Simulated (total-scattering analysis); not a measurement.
# Chemical order in amorphous CdS

The sample is amorphous CdS at 300 K, 600 atoms in a periodic box. The method: classical molecular dynamics, Stillinger-Weber II-VI potential (Zhou et al., Phys. Rev. B 88, 085309 (2013)). The density is 4.37 g/cm³. All curves are averages over 8.4 ps. How it was made: 600 atoms placed at random at 5.1 g/cm³, melted at 2600 K for 8 ps, cooled at 50 K/ps. So fast a quench leaves no time for crystals.

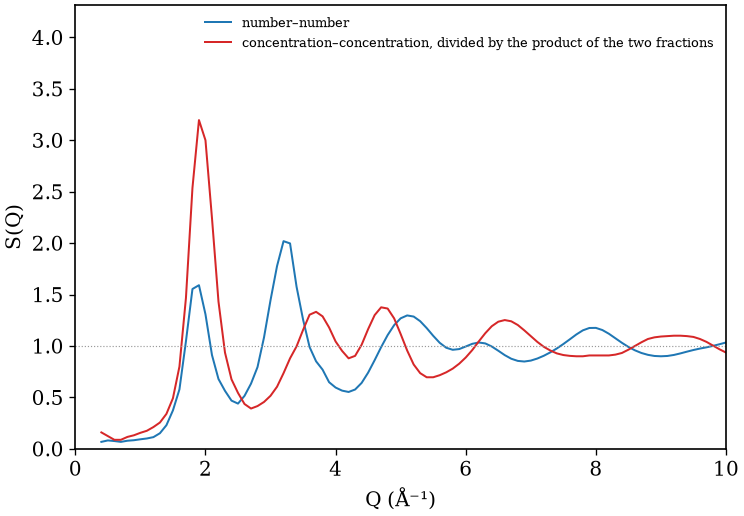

The number–number function only asks where atoms sit, not which kind they are. It is highest at 3.24 Å⁻¹. The concentration function asks how Cd and S are spread over those places. Its peak of 3.2 at 1.93 Å⁻¹ means that they alternate, in waves of 2π/1.93 = 3.3 Å (like atoms, both kinds taken together, are mostly 4.1 Å apart). In a random mix it would be 1 at every Q.

Values given without a source come from calculations.

The run (LAMMPS, dynamics of 91776 steps in all, CdS, 600 atoms) took 1.8 min on 1 thread of Arm Neoverse V2, shared host.
